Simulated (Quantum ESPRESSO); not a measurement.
**TbS: parallel and opposed starts**

Does TbS prefer parallel or opposed moments, or none?

Method: PBE with U = 3.6 eV on Tb f (atomic projectors); plane waves with SSSP 1.3 efficiency PBE potentials, no spin-orbit coupling, in Quantum ESPRESSO 7.5.

### 1. The structure

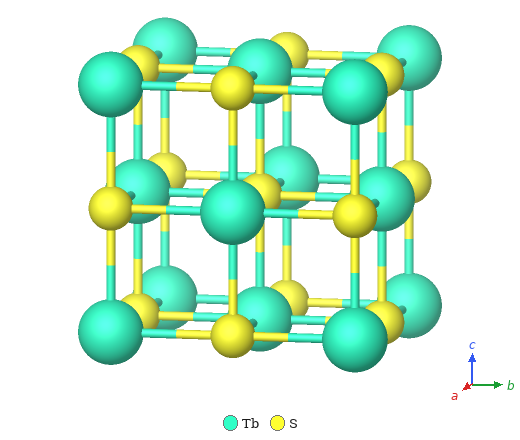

Start, viewed slightly off an axis; terbium teal, sulfur yellow. This picture shows the conventional cell, with its axes. Some periodic images of atoms are drawn too.

Coordinates:

```cif
data_structure
_symmetry_space_group_name_H-M 'Fm-3m'
_symmetry_Int_Tables_number 225
_cell_length_a 5.5160
_cell_length_b 5.5160
_cell_length_c 5.5160
_cell_angle_alpha 90.000
_cell_angle_beta 90.000
_cell_angle_gamma 90.000
_cell_volume 167.83
loop_
_atom_site_label
_atom_site_type_symbol
_atom_site_symmetry_multiplicity
_atom_site_Wyckoff_symbol
_atom_site_fract_x
_atom_site_fract_y
_atom_site_fract_z
_atom_site_occupancy
Tb1 Tb 4 a 0.00000 0.00000 0.00000 1
S1 S 4 b 0.50000 0.00000 0.00000 1
```

The cell comes from the Crystallography Open Database.

### 2. Run 1 (ferro +)

The signs are those of the starting moments on the seeded atoms, the atoms that are given a moment.

pw.in reads:

```
&CONTROL
  calculation = 'scf'
  prefix = 'pwscf'
  outdir = './tmp'
  pseudo_dir = './pseudo'
  disk_io = 'nowf'
/
&SYSTEM
  ibrav = 0
  nat = 2
  ntyp = 2
  ecutwfc = 50
  ecutrho = 400
  nbnd = 22
  occupations = 'smearing'
  smearing = 'fd'
  degauss = 0.00734986
  nspin = 2
  starting_magnetization(1) = 0.3158
  starting_magnetization(2) = 0
/
&ELECTRONS
  conv_thr = 4d-09
  electron_maxstep = 150
  mixing_beta = 0.3
/
ATOMIC_SPECIES
Tb    158.9254 Tb.paw.z_19.atompaw.wentzcovitch.v1.2.upf
S      32.0600 s_pbe_v1.4.uspp.F.UPF
CELL_PARAMETERS bohr
   0.0000000000    5.2118646517    5.2118646517
   5.2118646517    0.0000000000    5.2118646517
   5.2118646517    5.2118646517    0.0000000000
ATOMIC_POSITIONS crystal
Tb      0.0000000000    0.0000000000    0.0000000000
S       0.5000000000    0.5000000000    0.5000000000
K_POINTS automatic
6 6 6 0 0 0
HUBBARD {atomic}
U Tb-4f 3.6000
```

Run with:

```sh
$ OMP_NUM_THREADS=1 mpirun -n 2 pw.x -nk 2 -in pw.in > pw.out
```

Log:

```text
Program PWSCF v.7.5 starts

     file Tb.paw.z_19.atompaw.wentzcovitch.v1.2.upf: wavefunction(s)  6S 0P 5D 0D 4F 0F renormalized
     Message from routine setup:
     using ibrav=0 with symmetry is DISCOURAGED, use correct ibrav instead

     K-points division:     npool     =       2
     Subspace diagonalization in iterative solution of the eigenvalue problem:

     G-vector sticks info
     --------------------
     sticks:   dense  smooth     PW     G-vecs:    dense   smooth      PW
     Sum        1507     745    235                38421    13539    2277

     Using Slab Decomposition

     bravais-lattice index     =            0
     lattice parameter (alat)  =       7.3707  a.u.
     unit-cell volume          =     283.1453 (a.u.)^3
     number of atoms/cell      =            2
     number of atomic types    =            2
     number of electrons       =        25.00
     number of Kohn-Sham states=           22
     kinetic-energy cutoff     =      50.0000  Ry
     charge density cutoff     =     400.0000  Ry
     scf convergence threshold =      4.0E-09
     mixing beta               =       0.3000
     number of iterations used =            8  plain     mixing
     Exchange-correlation=  SLA  PW   PBX  PBC
                           (   1   4   3   4   0   0   0)
     Hubbard projectors: atomic
     Hubbard parameters of DFT+U (Dudarev formulation) in eV:
     U(Tb-4f) =  3.6000

     Internal variables: lda_plus_u =T, lda_plus_u_kind = 0

     Internal variables: orbital_resolved =F, hub_pot_fix =F, apply_U = F

     celldm(1)=   7.370690  celldm(2)=   0.000000  celldm(3)=   0.000000
     celldm(4)=   0.000000  celldm(5)=   0.000000  celldm(6)=   0.000000

     crystal axes: (cart. coord. in units of alat)
               a(1) = (   0.000000   0.707107   0.707107 )
               a(2) = (   0.707107   0.000000   0.707107 )
               a(3) = (   0.707107   0.707107   0.000000 )

     reciprocal axes: (cart. coord. in units 2 pi/alat)
               b(1) = ( -0.707107  0.707107  0.707107 )
               b(2) = (  0.707107 -0.707107  0.707107 )
               b(3) = (  0.707107  0.707107 -0.707107 )

     PseudoPot. # 1 for Tb read from file:
     Tb.paw.z_19.atompaw.wentzcovitch.v1.2.upf
     Pseudo is Projector augmented-wave + core cor, Zval = 19.0
     Generated using ATOMPAW code
     Shape of augmentation charge: BESSEL
     Using radial grid of 1111 points,  8 beta functions with:
                l(1) =   0
                l(2) =   0
                l(3) =   1
                l(4) =   1
                l(5) =   2
                l(6) =   2
                l(7) =   3
                l(8) =   3
     Q(r) pseudized with 0 coefficients

     PseudoPot. # 2 for S  read from file:
     s_pbe_v1.4.uspp.F.UPF
     Pseudo is Ultrasoft + core correction, Zval =  6.0
     Generated by new atomic code, or converted to UPF format
     Using radial grid of  907 points,  6 beta functions with:
                l(1) =   0
                l(2) =   0
                l(3) =   1
                l(4) =   1
                l(5) =   2
                l(6) =   2
     Q(r) pseudized with  8 coefficients,  rinner =    1.300   1.300   1.300
                                                       1.300   1.300

     atomic species   valence    mass     pseudopotential
     Tb               19.00   158.92540     Tb( 1.00)
     S                 6.00    32.06000     S ( 1.00)

     Starting magnetic structure
     atomic species   magnetization
     Tb              0.316
     S               0.000

     48 Sym. Ops., with inversion, found

   Cartesian axes

     site n.     atom                  positions (alat units)
         1        Tb     tau(   1) = (   0.0000000   0.0000000   0.0000000  )
         2        S      tau(   2) = (   0.7071068   0.7071068   0.7071068  )

     number of k points=    16  Fermi-Dirac smearing, width (Ry)=  0.0073
                       cart. coord. in units 2pi/alat
        k(    1) = (   0.0000000   0.0000000   0.0000000), wk =   0.0046296
        k(    2) = (   0.1178511   0.1178511  -0.1178511), wk =   0.0370370
        k(    3) = (   0.2357023   0.2357023  -0.2357023), wk =   0.0370370
        k(    4) = (  -0.3535534  -0.3535534   0.3535534), wk =   0.0185185
        k(    5) = (   0.2357023   0.0000000  -0.0000000), wk =   0.0277778
        [... 11 further k-points ...]

     Dense  grid:    38421 G-vectors     FFT dimensions: (  48,  48,  48)

     Smooth grid:    13539 G-vectors     FFT dimensions: (  36,  36,  36)

     Generating pointlists ...
     new r_m :   0.2917 (alat units)  2.1499 (a.u.) for type    1
     new r_m :   0.2917 (alat units)  2.1499 (a.u.) for type    2

     Initial potential from superposition of free atoms

     starting charge      24.9955, renormalised to      25.0000

     STARTING HUBBARD OCCUPATIONS:

     =================== HUBBARD OCCUPATIONS ===================
     ------------------------ ATOM    1 ------------------------
     Tr[ns(  1)] (up, down, total) =   7.00000  1.00000  8.00000
     Atomic magnetic moment for atom   1 =   6.00000
     [... lines left out ...]
     Number of occupied Hubbard levels =    8.0000

     Atomic wfc used for Hubbard projectors are NOT orthogonalized

     Starting wfcs are   36 randomized atomic wfcs
     Checking if some PAW data can be deallocated...

     Self-consistent Calculation

     iteration #  1     ecut=    50.00 Ry     beta= 0.30
     Davidson diagonalization with overlap
     ethr =  1.00E-02,  avg # of iterations =  6.8

     =================== HUBBARD OCCUPATIONS ===================
     ------------------------ ATOM    1 ------------------------
     Tr[ns(  1)] (up, down, total) =   7.00948  1.63616  8.64564
     Atomic magnetic moment for atom   1 =   5.37332
     [... lines left out ...]
     Number of occupied Hubbard levels =    8.6456

     Threshold (ethr) on eigenvalues was too large:
     Diagonalizing with lowered threshold

     Davidson diagonalization with overlap
     ethr =  8.96E-04,  avg # of iterations =  1.6

     total energy              =    -752.92449651 Ry
     estimated scf accuracy    <       0.21814166 Ry

     total magnetization       =     5.63 Bohr mag/cell
     absolute magnetization    =     5.78 Bohr mag/cell

     iteration #  2     ecut=    50.00 Ry     beta= 0.30
     Davidson diagonalization with overlap
     ethr =  8.73E-04,  avg # of iterations =  2.4

     total energy              =    -752.95191876 Ry
     estimated scf accuracy    <       0.63675181 Ry

     total magnetization       =     6.87 Bohr mag/cell
     absolute magnetization    =     6.96 Bohr mag/cell

     iteration #  3     ecut=    50.00 Ry     beta= 0.30
     Davidson diagonalization with overlap
     ethr =  8.73E-04,  avg # of iterations =  1.1

     total energy              =    -753.04815122 Ry
     estimated scf accuracy    <       0.08766487 Ry

     total magnetization       =     5.97 Bohr mag/cell
     absolute magnetization    =     6.08 Bohr mag/cell

     [... further iterations left out ...]

     iteration # 10     ecut=    50.00 Ry     beta= 0.30
     Davidson diagonalization with overlap
     ethr =  2.11E-08,  avg # of iterations =  2.3

     total energy              =    -753.09097789 Ry
     estimated scf accuracy    <       0.00000009 Ry

     total magnetization       =     5.79 Bohr mag/cell
     absolute magnetization    =     5.87 Bohr mag/cell

     iteration # 11     ecut=    50.00 Ry     beta= 0.30
     Davidson diagonalization with overlap
     ethr =  3.73E-10,  avg # of iterations =  5.8

     total energy              =    -753.09097813 Ry
     estimated scf accuracy    <       0.00000003 Ry

     total magnetization       =     5.78 Bohr mag/cell
     absolute magnetization    =     5.87 Bohr mag/cell

     iteration # 12     ecut=    50.00 Ry     beta= 0.30
     Davidson diagonalization with overlap
     ethr =  1.15E-10,  avg # of iterations =  3.1

     total energy              =    -753.09097815 Ry
     estimated scf accuracy    <       0.00000002 Ry

     total magnetization       =     5.78 Bohr mag/cell
     absolute magnetization    =     5.87 Bohr mag/cell

     iteration # 13     ecut=    50.00 Ry     beta= 0.30
     Davidson diagonalization with overlap
     ethr =  6.04E-11,  avg # of iterations =  2.2

     Magnetic moment per site  (integrated on atomic sphere of radius R)
     atom   1 (R=0.292)  charge= 16.2424  magn=  5.7839
     atom   2 (R=0.292)  charge=  5.1612  magn= -0.0239

     End of self-consistent calculation

     =================== HUBBARD OCCUPATIONS ===================
     ------------------------ ATOM    1 ------------------------
     Tr[ns(  1)] (up, down, total) =   7.01054  1.25755  8.26809
     Atomic magnetic moment for atom   1 =   5.75298
     [... lines left out ...]
     Number of occupied Hubbard levels =    8.2681

     [... lines left out ...]
     the Fermi energy is    14.2021 ev

!    total energy              =    -753.09097817 Ry
     estimated scf accuracy    <          4.9E-10 Ry
     smearing contrib. (-TS)   =      -0.01258164 Ry
     internal energy E=F+TS    =    -753.07839653 Ry

     The total energy is F=E-TS. E is the sum of the following terms:
     one-electron contribution =    -125.95928263 Ry
     hartree contribution      =      79.45278891 Ry
     xc contribution           =     -34.48049064 Ry
     ewald contribution        =    -198.45578113 Ry
     Hubbard energy            =       0.09793745 Ry
     one-center paw contrib.   =    -473.73356849 Ry

     total magnetization       =     5.78 Bohr mag/cell
     absolute magnetization    =     5.87 Bohr mag/cell

     convergence has been achieved in  13 iterations

=------------------------------------------------------------------------------=
   JOB DONE.
=------------------------------------------------------------------------------=
```

Elapsed: 35 s, on 2 MPI ranks of Arm Neoverse V2, shared host; peak memory 0.53 GiB.

Spin moment in the atom's sphere by atom:

```
atom  spin moment in the atom's sphere (μB)
 Tb1                                   5.78
  S2                                  -0.02
```

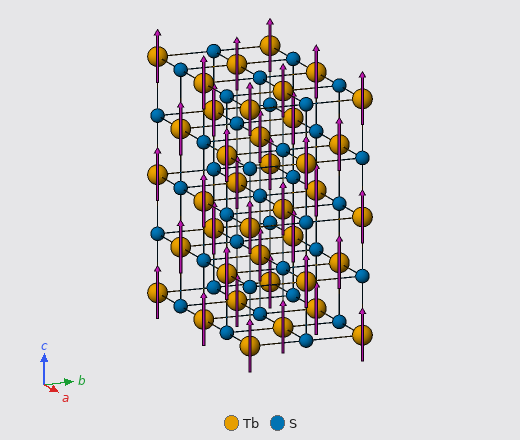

Spin moment in the atom's sphere as arrows, the longest 5.78 μB. Up and down stand for the sign. Arrows give size and sign along the axis of quantisation, drawn up and down the page. 2×1×2 conventional cells are drawn. Some periodic images of atoms are drawn too.

Numbers from this step:

```
smearing term TS       : 0.1712 eV
magnetization          : 5.784 μB
absolute magnetization : 5.868 μB
final state            : ferromagnetic
```

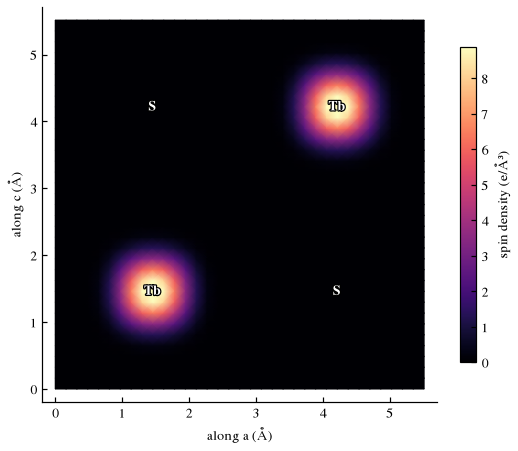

Spin density in the ac plane of the conventional cell at fractional y = 0.000, with atoms of Tb and S within 0.2 Å of it. The map starts off the cell's origin, so that atoms lie inside it.

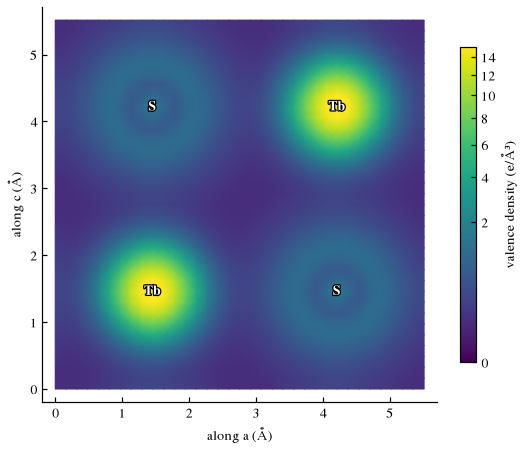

Valence density in the ac plane of the conventional cell at fractional y = 0.000, with atoms of Tb and S within 0.2 Å of it. It is the smooth field of the valence electrons, not physical close to the nuclei. The map starts off the cell's origin, so that atoms lie inside it. The colour scale is stretched toward low values.

(Continued in part 2 of 2.)

[Logs and program files are shortened in this print: banners, set-up blocks, solver, clock and traceback lines can be left out without a mark of their own.]

[Logs are printed without paths, hosts, clocks, repeated set-up lines and the standing remarks that a program may print on its own settings, such as how far it seeks lower states.]

[Hosts, paths, dates, database ids (printed as entryN), source tags and the programs' standing remarks are cut or masked in the printed files.]

[Where a cell is said to come from a database of computed structures, the database is the Materials Project.]
